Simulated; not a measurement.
# Rh₃Se₈ seen along its three axes

Rh₃Se₈, trigonal, space group R3̄ (No. 148), a = 8.610 Å and c = 10.345 Å. Cell and atoms were relaxed with PBE.

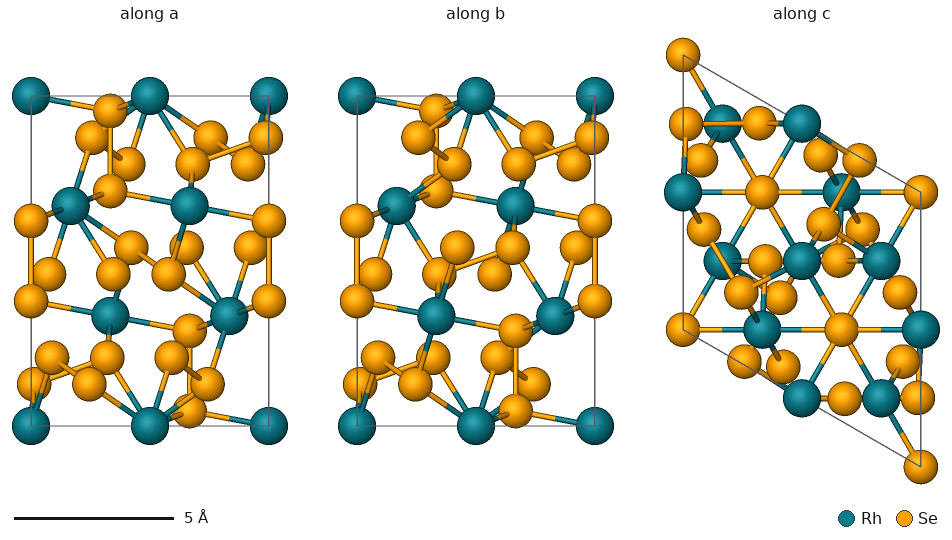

Down c the outline of the cell is a rhombus with angles of 60° and 120°, 8.61 Å on a side. The other two views show the cell's height c = 10.35 Å.

The structure is taken as given: this run doesn't tell whether it is the form that the compound takes at room conditions.

Run time: 74 s on 4 threads of Intel Xeon Platinum 8375C at 2.90GHz (Ice Lake), shared host (cell relaxation, PBE, Rh3Se8, 11 atoms, k-mesh 7×7×7, cutoff 420 eV).
